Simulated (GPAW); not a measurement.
**CeN: which magnetic order is lowest**

Wanted: the moments of CeN and the energy of each order that was tried.

Main program and level: GPAW 26.7.0; LDA with U = 6 eV on Ce f; plane waves with GPAW's PAW setups, scalar-relativistic.

The database entry behind the starting cell differs from later determinations by our own check (0.1 to 0.3 % short, probably kX units), so it need not match the best structure at ambient conditions.

**1. The structure**

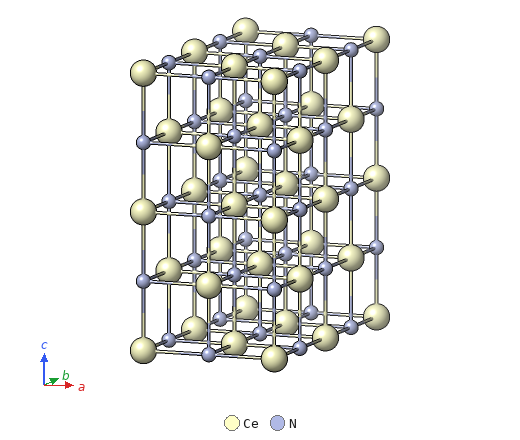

The cell as given, slightly off an axis (cerium light yellow, nitrogen light blue). 1×2×2 cells are drawn. This picture shows the conventional cell, with its axes. Some periodic images of atoms are drawn too.

Coordinates:

```cif
data_structure
_symmetry_space_group_name_H-M 'P 1'
_symmetry_Int_Tables_number 1
_cell_length_a 3.5433
_cell_length_b 3.5433
_cell_length_c 3.5433
_cell_angle_alpha 60.000
_cell_angle_beta 60.000
_cell_angle_gamma 60.000
_cell_volume 31.46
loop_
_atom_site_label
_atom_site_type_symbol
_atom_site_fract_x
_atom_site_fract_y
_atom_site_fract_z
_atom_site_occupancy
Ce1 Ce 0.00000 0.00000 0.00000 1
N2 N 0.50000 0.50000 0.50000 1
```

**2. Order 1, typed as ferro +**

Parallel moments need no larger cell; this start tests for a ferromagnetic state only. A Hubbard U of customary size acts on the open shell; it was not fitted to this crystal.

Contents of order1.py:

```python
import json
import numpy as np
from ase import Atoms
from ase.parallel import paropen, parprint
from gpaw import GPAW

atoms = Atoms(['Ce', 'N'],
    cell=[[0.0, 2.5055, 2.5055],
         [2.5055, 0.0, 2.5055],
         [2.5055, 2.5055, 0.0]],
    scaled_positions=[[0.0, 0.0, 0.0],
         [0.5, 0.5, 0.5]],
    pbc=True,
    magmoms=[1.0, 0.0])
atoms.calc = GPAW(mode={'name': 'pw', 'ecut': 700},
    xc='LDA',
    kpts={'size': (6, 6, 6), 'gamma': True},
    occupations={'name': 'fermi-dirac', 'width': 0.02},
    convergence={'density': 1e-05, 'energy': 1e-05},
    maxiter=200,
    mixer={'name': 'pulay', 'beta': 0.1, 'nmaxold': 3, 'weight': 50},
    setups={'Ce': ':f,6.0'},
    symmetry={'tolerance': 1e-4},
    txt='order1.txt')
e = atoms.get_potential_energy(force_consistent=True)
res = {'free_energy': e, 'energy_sigma0': atoms.get_potential_energy(), 'fermi_energy': atoms.calc.get_fermi_level()}
res['moments'] = atoms.get_magnetic_moments().tolist()
res['total'] = atoms.get_magnetic_moment()
parprint('site moments (muB):', np.round(res['moments'], 3))
parprint(f"total moment: {res['total']:.3f} muB")
parprint(f'free energy: {e:.6f} eV')
atoms.calc.write('order1.gpw')
with paropen('results.json', 'w') as f:
    json.dump(res, f)
```

The run is started by

```bash
$ OMP_NUM_THREADS=1 python3 order1.py > order1.log
```

Numbers of over 12 decimals in the logs are rounded to 6 here.

Log:

```text
site moments (muB): [ 0.071 -0.002]
total moment: 0.084 muB
free energy: -16.991453 eV

--- order1.txt ---
Input parameters:
  mode=PW(ecut=700),
  convergence={'density': 1e-05, 'energy': 1e-05},
  kpts=MonkhorstPack(size=(6, 6, 6), gamma=True),
  maxiter=200,
  mixer=Pulay(name='pulay', nmaxold=3, beta=0.1, weight=50, sigma=0.015, g_ss=None),
  occupations=Occupations(name='fermi-dirac', width=0.02),
  setups={'Ce': ':f,6.0'},
  symmetry=Symmetry(tolerance=0.0001),
  xc=XC(name='LDA')

Diagonalizing LCAO Hamiltonian
Converting LCAO to pw mode

               N

       Ce

Atoms  # Å, Bohr magnetons
|   | symbol |        x |        y |        z |    initial magnetic moments |
|---|--------|----------|----------|----------|-----------------------------|
| 0 |     Ce | 0.000000 | 0.000000 | 0.000000 | ( 0.0000,  0.0000,  1.0000) |
| 1 |      N | 2.505500 | 2.505500 | 2.505500 | ( 0.0000,  0.0000,  0.0000) |

Unit cell  # Å
| periodic |        x |        y |        z |  lengths |    angles |
|----------|----------|----------|----------|----------|-----------|
|      yes | 0.000000 | 2.505500 | 2.505500 | 3.543312 | 60.000000 |
|      yes | 2.505500 | 0.000000 | 2.505500 | 3.543312 | 60.000000 |
|      yes | 2.505500 | 2.505500 | 0.000000 | 3.543312 | 60.000000 |

Number of symmetries: 48

BZ-sampling:
  Number of BZ points: 216
  Number of IBZ points: 16

  Monkhorst-Pack size: [6, 6, 6]
  Monkhorst-Pack shift: [0.083333, 0.083333, 0.083333]

K-points  # in reciprocal-cell coordinates
|     |                                coordinates |     weight |
|-----|--------------------------------------------|------------|
|   0 | (  0.00000000,   0.00000000,   0.00000000) | 0.00462963 |
|   1 | (  0.16666667,   0.16666667,   0.00000000) | 0.02777778 |
|   2 | (  0.16666667,   0.16666667,   0.16666667) | 0.03703704 |
|   3 | (  0.33333333,   0.16666667,   0.16666667) | 0.05555556 |
|   4 | (  0.33333333,   0.33333333,  -0.33333333) | 0.05555556 |
|   5 | (  0.33333333,   0.33333333,   0.00000000) | 0.02777778 |
|   6 | (  0.33333333,   0.33333333,   0.16666667) | 0.11111111 |
|   7 | (  0.33333333,   0.33333333,   0.33333333) | 0.03703704 |
|   8 | (  0.50000000,   0.33333333,  -0.33333333) | 0.11111111 |
|   9 | (  0.50000000,   0.33333333,  -0.16666667) | 0.05555556 |
| ... |                                            |            |
|  15 | (  0.50000000,   0.50000000,   0.50000000) | 0.01851852 |

Plane wave coefficients: 1363
Cutoff: 700.0 eV

Spin-components: 2 (collinear spins)
Bands:           15
Projectors:      13
Spin-degeneracy: 1
Datatype:        complex128

Parallelization:
  kpt:    1
  domain: 1
  band:   1

Density:
  Valence electrons: 17.0
  Components: 2
  Grid points: [24 24 24]
  Charge: 0.0  # |e|

Potential:
  Grid points: [24 24 24]

species:
  Ce:
    name:    Cerium
    Z:       58.0
    valence: 12
    core:    46
    charge:  0.0  # [|e|]
    Hubbard: {U: 6.0,  # eV
              l: 3,
              scale: True}
    compensation charges:
      type: gauss
      rc: 0.35  # [Å]
      lmax: 2
    cutoffs:
      filter: 1.17  # [Å]
      core: 2.14  # [Å]
    projectors
    | kind |    occ | energy [eV] | rcut [Å] |
    |------|--------|-------------|----------|
    |   5s |  2.000 |     -40.728 |    1.164 |
    |   6s |  2.000 |      -3.881 |    1.164 |
    |   5p |  6.000 |     -23.302 |    1.164 |
    |   6p |  0.000 |      -1.409 |    1.164 |
    |   5d |  1.000 |      -3.179 |    1.164 |
    |   4f |  1.000 |      -5.608 |    1.164 |
    |    d |        |      24.032 |    1.164 |
    |    f |        |      21.603 |    1.164 |

    Using partial waves for Ce as LCAO basis

  N:
    name:    Nitrogen
    Z:       7.0
    valence: 5
    core:    2
    charge:  0.0  # [|e|]
    compensation charges:
      type: gauss
      rc: 0.18  # [Å]
      lmax: 2
    cutoffs:
      filter: 1.11  # [Å]
      core: 0.96  # [Å]
    projectors
    | kind |    occ | energy [eV] | rcut [Å] |
    |------|--------|-------------|----------|
    |   2s |  2.000 |     -18.420 |    0.603 |
    |   2p |  3.000 |      -7.237 |    0.529 |
    |    s |        |       8.791 |    0.603 |
    |    p |        |      19.974 |    0.529 |
    |    d |        |       0.000 |    0.577 |

    Using partial waves for N as LCAO basis

Reference energy: -242396.426369  # eV

eigensolver:
  PPCG
  Converge bands: occupied
  niter=2

density mixing:
  Pulay-Mixer
  Linear mixing parameters: 0.1
  Old densities: 3
  Fourier metric: weight=50, sigma=0.015

occupation numbers:
  Fermi-Dirac:
    width: 0.0200  # eV

poisson solver:
  ecut: 5600.0  # eV

xc functional:
  name: None

convergence criteria:
- Maximum integral of absolute [dens]ity change: 1e-05 electrons / valence electron
- Maximum [total energy] change in last 3 cyles: 1e-05 eV / valence electron
- Maximum integral of absolute [eigenst]ate change: 4e-08 eV^2 / valence electron
maximum number of iterations: 200

SCF iterations
|iter     |      energy | eigst |  dens |  magmom |
|---------|-------------|-------|-------|---------|
|iter:   1|       0s |  -17.961542 | -0.05 |       |  +0.9964|
|iter:   2|       2s |  -17.303676 | -0.38 | -0.80 |  +0.9182|
|iter:   3|       4s |  -16.981370 | -0.47 | -0.92 |  +0.7802|
|iter:   4|       6s |  -17.032884 | -1.08 | -1.13 |  +0.5610|
|iter:   5|       8s |  -16.968371 | -1.38 | -1.25 |  +0.5580|
|iter:   6|      10s |  -16.969157 | -2.11 | -1.34 |  +0.5294|
|iter:   7|      12s |  -16.974890 | -2.38 | -1.38 |  +0.4593|
|iter:   8|      14s |  -16.981714 | -3.17 | -1.45 |  +0.3620|
|iter:   9|      16s |  -16.986525 | -3.16 | -1.58 |  +0.2730|
|iter:  10|      18s |  -16.987765 | -3.30 | -1.73 |  +0.2229|
[... 12 iterations left out ...]
|iter:  23|      42s |  -16.991139c| -6.01 | -3.69 |  +0.0847|
|iter:  24|      44s |  -16.991139c| -7.31 | -4.02 |  +0.0845|
|iter:  25|      46s |  -16.991141c| -6.51 | -4.10 |  +0.0840|
|iter:  26|      48s |  -16.991141c| -7.61c| -4.41 |  +0.0840|
|iter:  27|      49s |  -16.991141c| -7.87c| -4.46 |  +0.0838|
|iter:  28|      50s |  -16.991141c| -7.86c| -4.63 |  +0.0836|
|iter:  29|      51s |  -16.991141c| -7.94c| -4.85 |  +0.0836|
|iter:  30|      52s |  -16.991141c| -8.28c| -4.84 |  +0.0836|
|iter:  31|      53s |  -16.991141c| -7.92c| -4.87 |  +0.0836|
|iter:  32|      55s |  -16.991141c| -7.87c| -5.33c|  +0.0836|

Converged in 32 steps
Energy contributions relative to reference atoms: (reference = -242396.426369)

Energy contributions:
  Kinetic:         -41.373318
  Coulomb:          32.288125
  Zero:              2.225328
  External:          0.000000
  Xc:              -10.130965
  Entropy:          -0.000623
  Spinorbit:         0.000000
  ----------------------------
  Free energy:     -16.991453
  Extrapolated:    -16.991141

dipole moment: (-32.948093, -32.948093, -32.948093)  # |e|*Ang

Total magnetic moment: (0.000000, 0.000000, 0.083598)

Local magnetic moments
|        x |        y |         z |
|----------|----------|-----------|
| 0.000000 | 0.000000 |  0.071268 |  # Ce   0
| 0.000000 | 0.000000 | -0.001674 |  # N    1

Fermi level: 13.075
Eigenvalues  # (at kpt = [0.000, 0.000, 0.000])
| band index |      eig [eV] | occ [0-1] |      eig [eV] | occ [0-1] |
|------------|---------------|-----------|---------------|-----------|
|          0 |       -22.786 |     1.000 |       -22.752 |     1.000 |
|          1 |        -4.259 |     1.000 |        -4.230 |     1.000 |
|          2 |        -4.259 |     1.000 |        -4.230 |     1.000 |
|          3 |        -4.259 |     1.000 |        -4.230 |     1.000 |
|          4 |        -0.365 |     1.000 |        -0.365 |     1.000 |
|          5 |        10.943 |     1.000 |        10.955 |     1.000 |
|          6 |        10.943 |     1.000 |        10.955 |     1.000 |
|          7 |        10.943 |     1.000 |        10.955 |     1.000 |
|          8 |        13.234 |     0.000 |        13.642 |     0.000 |
|          9 |        14.215 |     0.000 |        14.236 |     0.000 |
|         10 |        14.215 |     0.000 |        14.236 |     0.000 |
|         11 |        14.215 |     0.000 |        14.236 |     0.000 |
|         12 |        14.477 |     0.000 |        14.527 |     0.000 |
|         13 |        14.477 |     0.000 |        14.527 |     0.000 |
|         14 |        14.477 |     0.000 |        14.527 |     0.000 |

No gap
No difference between direct/indirect transitions
```

Run time: 64 s. Hardware: 1 MPI rank of Intel Xeon Platinum 8259CL at 2.50GHz (Skylake/Cascade Lake), shared host; peak memory 0.2 GiB.

Spin moment in the augmentation sphere by atom:

| atom | spin moment in the augmentation sphere (μB) |
| --- | --- |
| Ce1 | 0.0713 |
| N2 | -0.0017 |

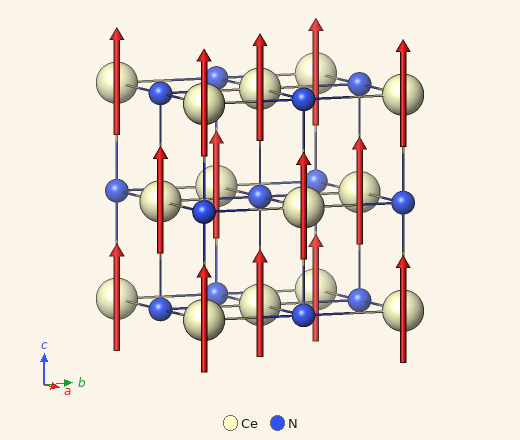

Spin moment in the augmentation sphere as arrows, the longest 0.0713 μB. Up and down stand for the sign. Arrows give size and sign along the axis of quantisation, drawn up and down the page. Some periodic images of atoms are drawn too.

Numbers from this step:

| Item | Value |
| --- | --- |
| magnetization | 0.08360 μB |
| final state | weakly magnetic |

After 32 cycles the largest moment is only 0.071 μB.

**3. Start 2: antiferro q=(0,0,1/2) +-**

Reversing part of the moments tests the sign of the couplings between them.

The cell is doubled to 4 atoms to hold this order. Its mesh is chosen so that both cells sample the same points.

order2.py is the script of step 2 with these lines changed:

```diff
@@ -6,13 +6,15 @@
 
-atoms = Atoms(['Ce', 'N'],
+atoms = Atoms(['Ce', 'Ce', 'N', 'N'],
     cell=[[0.0, 2.5055, 2.5055],
          [2.5055, 0.0, 2.5055],
-         [2.5055, 2.5055, 0.0]],
+         [5.011, 5.011, 0.0]],
     scaled_positions=[[0.0, 0.0, 0.0],
-         [0.5, 0.5, 0.5]],
+         [0.0, 0.0, 0.5],
+         [0.5, 0.5, 0.25],
+         [0.5, 0.5, 0.75]],
     pbc=True,
-    magmoms=[1.0, 0.0])
+    magmoms=[1.0, -1.0, 0.0, 0.0])
 atoms.calc = GPAW(mode={'name': 'pw', 'ecut': 700},
     xc='LDA',
-    kpts={'size': (6, 6, 6), 'gamma': True},
+    kpts={'size': (6, 6, 3), 'gamma': True},
     occupations={'name': 'fermi-dirac', 'width': 0.02},
@@ -23,3 +25,3 @@
     symmetry={'tolerance': 1e-4},
-    txt='order1.txt')
+    txt='order2.txt')
 e = atoms.get_potential_energy(force_consistent=True)
@@ -31,3 +33,3 @@
 parprint(f'free energy: {e:.6f} eV')
-atoms.calc.write('order1.gpw')
+atoms.calc.write('order2.gpw')
 with paropen('results.json', 'w') as f:
```

The run is started by

```bash
$ OMP_NUM_THREADS=1 python3 order2.py > order2.log
```

Log:

```text
Input parameters:
  mode=PW(ecut=700),
  convergence={'density': 1e-05, 'energy': 1e-05},
  kpts=MonkhorstPack(size=(6, 6, 3), gamma=True),
  maxiter=200,
  mixer=Pulay(name='pulay', nmaxold=3, beta=0.1, weight=50, sigma=0.015, g_ss=None),
  occupations=Occupations(name='fermi-dirac', width=0.02),
  setups={'Ce': ':f,6.0'},
  symmetry=Symmetry(tolerance=0.0001),
  xc=XC(name='LDA')

Diagonalizing LCAO Hamiltonian
Converting LCAO to pw mode

                       N
               N

               Ce
       Ce

Atoms  # Å, Bohr magnetons
|   | symbol |        x |        y |        z |    initial magnetic moments |
|---|--------|----------|----------|----------|-----------------------------|
| 0 |     Ce | 0.000000 | 0.000000 | 0.000000 | ( 0.0000,  0.0000,  1.0000) |
| 1 |     Ce | 2.505500 | 2.505500 | 0.000000 | ( 0.0000,  0.0000, -1.0000) |
| 2 |      N | 2.505500 | 2.505500 | 2.505500 | ( 0.0000,  0.0000,  0.0000) |
| 3 |      N | 5.011000 | 5.011000 | 2.505500 | ( 0.0000,  0.0000,  0.0000) |

Number of symmetries: 4

BZ-sampling:
  Number of BZ points: 108
  Number of IBZ points: 34

  Monkhorst-Pack size: [6, 6, 3]
  Monkhorst-Pack shift: [0.083333, 0.083333, 0.0]

Plane wave coefficients: 2713
Cutoff: 700.0 eV

Spin-components: 2 (collinear spins)
Bands:           25
Projectors:      26
Spin-degeneracy: 1
Datatype:        complex128

Parallelization:
  kpt:    1
  domain: 1
  band:   1

Density:
  Valence electrons: 34.0
  Components: 2
  Grid points: [24 24 45]
  Charge: 0.0  # |e|

Potential:
  Grid points: [24 24 45]

[... setups left out ...]
Reference energy: -484792.852738  # eV

convergence criteria:
- Maximum integral of absolute [dens]ity change: 1e-05 electrons / valence electron
- Maximum [total energy] change in last 3 cyles: 1e-05 eV / valence electron
- Maximum integral of absolute [eigenst]ate change: 4e-08 eV^2 / valence electron
maximum number of iterations: 200

SCF iterations
|iter     |      energy | eigst |  dens |  magmom |
|---------|-------------|-------|-------|---------|
|iter:   1|       0s |  -35.948313 | +0.44 |       |  +0.0000|
|iter:   2|      10s |  -34.626994 | -0.12 | -0.82 |  -0.0000|
|iter:   3|      19s |  -33.984875 | +0.19 | -0.94 |  -0.0000|
|iter:   4|      29s |  -34.118045 | -0.53 | -1.18 |  -0.0000|
|iter:   5|      39s |  -33.934299 | -0.75 | -1.20 |  -0.0000|
|iter:   6|      48s |  -33.947757 | -1.04 | -1.40 |  -0.0000|
|iter:   7|      58s |  -33.941799 | -1.64 | -1.49 |  -0.0000|
|iter:   8|      68s |  -34.000099 | -1.13 | -1.50 |  +0.0000|
|iter:   9|      78s |  -33.957245 | -1.10 | -1.64 |  -0.0000|
|iter:  10|      87s |  -33.963837 | -2.53 | -1.83 |  +0.0000|
[... 34 iterations left out ...]
|iter:  45|     404s |  -33.977522c| -7.15 | -4.12 |  -0.0031|
|iter:  46|     410s |  -33.977520c| -7.48c| -4.10 |  -0.0030|
|iter:  47|     419s |  -33.977525c| -7.10 | -4.09 |  -0.0033|
|iter:  48|     425s |  -33.977525c| -7.90c| -4.13 |  -0.0033|
|iter:  49|     433s |  -33.977529c| -7.13 | -4.13 |  -0.0034|
|iter:  50|     439s |  -33.977528c| -7.85c| -4.14 |  -0.0034|
|iter:  51|     445s |  -33.977526c| -7.67c| -4.14 |  -0.0034|
|iter:  52|     455s |  -33.977537c| -6.21 | -4.13 |  -0.0028|
|iter:  53|     462s |  -33.977538c| -7.10 | -4.21 |  -0.0027|
|iter:  54|     471s |  -33.977540c| -6.46 | -4.23 |  -0.0023|
```

Wall time 8.3 min (1 MPI rank); peak memory 0.31 GiB.

The run was cut off at its time limit.

It was cut off while still iterating. More time helps where the residual falls; where it has stalled, the mixing must change.

**4. Start 3: antiferro q=(0,1/2,1/2) +-**

An opposed order shows whether the pairs that it reverses prefer unlike signs.

This order needs a doubled cell of 4 atoms. Its mesh is chosen so that both cells sample the same points.

order3.py is the script of step 3 with these lines changed:

```diff
@@ -8,8 +8,8 @@
     cell=[[0.0, 2.5055, 2.5055],
-         [2.5055, 0.0, 2.5055],
-         [5.011, 5.011, 0.0]],
+         [5.011, 0.0, 5.011],
+         [5.011, 2.5055, 2.5055]],
     scaled_positions=[[0.0, 0.0, 0.0],
-         [0.0, 0.0, 0.5],
-         [0.5, 0.5, 0.25],
-         [0.5, 0.5, 0.75]],
+         [0.0, 0.5, 0.0],
+         [0.5, 0.0, 0.5],
+         [0.5, 0.5, 0.5]],
     pbc=True,
@@ -18,3 +18,3 @@
     xc='LDA',
-    kpts={'size': (6, 6, 3), 'gamma': True},
+    kpts={'size': (6, 3, 6), 'gamma': True},
     occupations={'name': 'fermi-dirac', 'width': 0.02},
@@ -25,3 +25,3 @@
     symmetry={'tolerance': 1e-4},
-    txt='order2.txt')
+    txt='order3.txt')
 e = atoms.get_potential_energy(force_consistent=True)
@@ -33,3 +33,3 @@
 parprint(f'free energy: {e:.6f} eV')
-atoms.calc.write('order2.gpw')
+atoms.calc.write('order3.gpw')
 with paropen('results.json', 'w') as f:
```

The run is started by

```bash
$ OMP_NUM_THREADS=1 python3 order3.py > order3.log
```

Log:

```text
UserWarning: The angles between your unit-cell vectors are 30.0, 54.7 and 60.0 degrees.  Results may be wrong!  Please Niggli-reduce your unit-cell so that the angles are closer to 90 degrees:

  from ase.build import niggli_reduce
  niggli_reduce(atoms)

UserWarning: Initial realspace grid (24,45,40) inconsistent with symmetries.
UserWarning: Using symmetrized grid: (45,45,45).

--- order3.txt ---
Input parameters:
  mode=PW(ecut=700),
  convergence={'density': 1e-05, 'energy': 1e-05},
  kpts=MonkhorstPack(size=(6, 3, 6), gamma=True),
  maxiter=200,
[...]
|---------|-------------|-------|-------|---------|
|iter:   1|       0s |  -35.951158 | +0.44 |       |  -0.0000|
|iter:   2|      29s |  -34.626194 | -0.12 | -0.82 |  +0.0000|
|iter:   3|      58s |  -33.983593 | +0.20 | -0.95 |  -0.0000|
|iter:   4|      88s |  -34.044854 | -0.60 | -1.18 |  +0.0001|
|iter:   5|     118s |  -33.935678 | -1.02 | -1.23 |  -0.0000|
|iter:   6|     147s |  -33.945917 | -1.18 | -1.40 |  +0.0000|
[...]
|iter:  15|     434s |  -33.970266 | -4.15 | -2.23 |  -0.0000|
|iter:  16|     469s |  -33.975773 | -2.94 | -2.24 |  -0.0001|
|iter:  17|     502s |  -33.976573 | -2.80 | -2.55 |  -0.0001|
|iter:  18|     538s |  -33.976549 | -3.51 | -2.82 |  -0.0001|
```

The job ended after 11 min (1 MPI rank; peak memory 0.5 GiB).

The program warns that the cell vectors are strongly skewed. A reduced cell would be the safer input.

The run was cut off at its time limit.

The skewed cell forces a large grid; a reduced cell would run far faster.

(Continued in part 2 of 2.)

[Logs and program files are shortened in this print: banners, set-up blocks, solver, clock and traceback lines can be left out without a mark of their own.]

[Logs are printed without paths, hosts, clocks, repeated set-up lines and the standing remarks that a program may print on its own settings, such as how far it seeks lower states.]

[Hosts, paths, dates, database ids (printed as entryN), source tags and the programs' standing remarks are cut or masked in the printed files.]

[Where a cell is said to come from a database of computed structures, the database is the Materials Project.]
